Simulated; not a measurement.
VBiO₄

```yaml
crystal:
  lattice:
    - [5.17248, 0.00000, 0.00000]
    - [0.00000, 5.17248, 0.00000]
    - [0.00000, 0.00000, 11.76901]
  atoms:
    - { symbol: V, position: [0.50000, 0.00000, 0.25000] }
    - { symbol: V, position: [0.00000, 0.50000, 0.75000] }
    - { symbol: V, position: [0.00000, 0.00000, 0.50000] }
    - { symbol: V, position: [0.50000, 0.50000, 0.00000] }
    - { symbol: Bi, position: [0.00000, 0.50000, 0.25000] }
    - { symbol: Bi, position: [0.50000, 0.00000, 0.75000] }
    - { symbol: Bi, position: [0.00000, 0.00000, 0.00000] }
    - { symbol: Bi, position: [0.50000, 0.50000, 0.50000] }
    - { symbol: O, position: [0.63952, 0.24892, 0.32819] }
    - { symbol: O, position: [0.13952, 0.74892, 0.82819] }
    - { symbol: O, position: [0.25108, 0.63952, 0.07819] }
    - { symbol: O, position: [0.75108, 0.13952, 0.57819] }
    - { symbol: O, position: [0.36048, 0.75108, 0.32819] }
    - { symbol: O, position: [0.86048, 0.25108, 0.82819] }
    - { symbol: O, position: [0.74892, 0.36048, 0.07819] }
    - { symbol: O, position: [0.24892, 0.86048, 0.57819] }
    - { symbol: O, position: [0.36048, 0.25108, 0.92181] }
    - { symbol: O, position: [0.86048, 0.75108, 0.42181] }
    - { symbol: O, position: [0.24892, 0.36048, 0.67181] }
    - { symbol: O, position: [0.74892, 0.86048, 0.17181] }
    - { symbol: O, position: [0.13952, 0.24892, 0.42181] }
    - { symbol: O, position: [0.63952, 0.74892, 0.92181] }
    - { symbol: O, position: [0.25108, 0.13952, 0.17181] }
    - { symbol: O, position: [0.75108, 0.63952, 0.67181] }
```

Space group I4₁/a; computed without spin polarisation; Hubbard U of 3.25 eV on V d only.

Method: DFT PBE+U, scalar-relativistic, plane waves, PAW.

Core electrons are frozen (PAW), and the valence fields are smoothed inside the atomic spheres.

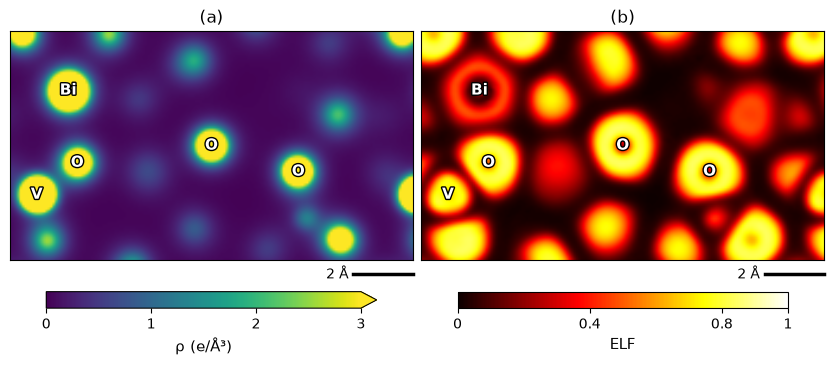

Figure 1. (a) valence pseudo-density; (b) electron localisation function on the (111) plane of the conventional cell.

Interpret the plot.

Answer.
- The section cuts through V, Bi and O sites.
- Atoms just off the plane (V, 0.8 Å away, Bi, 0.8 Å away and O, 0.3 Å away) can leave unmarked features too.
- V–O (1.74 Å): ρ at the midpoint is about 1.3 e/Å³; the ELF peaks at about 0.80 in the valence shell of O, 0.5 Å from its nucleus, and is about 0.30 at the midpoint; no localised pair shows between them.
- Bi–O (2.45 Å): ρ is about 0.36 e/Å³ halfway; the ELF is about 0.20 at the midpoint (no shared electron pair shows on this line).
- Between the atoms the lowest density in this plane is 0.02 e/Å³.
- The features right at V and Bi lie inside the PAW spheres, where the map follows smoothed inner orbitals and isn't to be read closely.

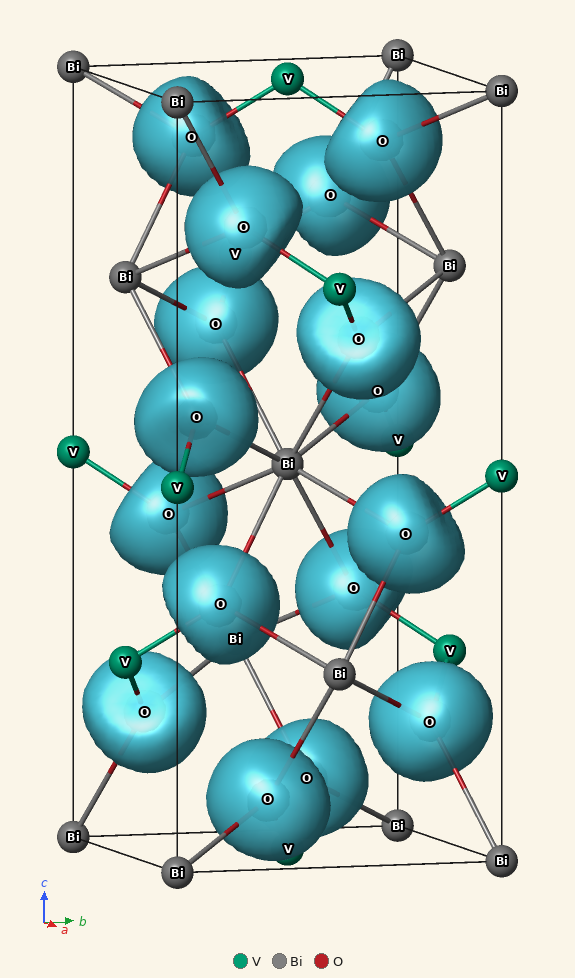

Figure 2. Isosurface of the ELF at 0.65 (cyan), seen slightly off an axis. Only the valence region is drawn (cores and ρ < 0.01 e/Å³ removed). Sticks mark near contacts.

Where are the electrons localised?

Answer. The ELF exceeds this value in 16 regions wrapped around O (the valence shell of each), counted in one cell of 24 atoms. Regions shared between cells count once.

Metal or insulator at this level of theory?

Answer. It is gapped, with a Kohn–Sham gap of 2.3 eV on the k-point mesh (the band edges may lie off the mesh, which would make the gap smaller).

Run time: the PBE+U cell relaxation behind this (12 atoms in its input) took 43 s of wall time on 8 threads (processor not recorded). Command: `dft run input.yaml --threads 8 --pin off --max-ram 22528MiB --backend cpu --events-out ev --progress --plain --runs-dir out`. The program was a development build.
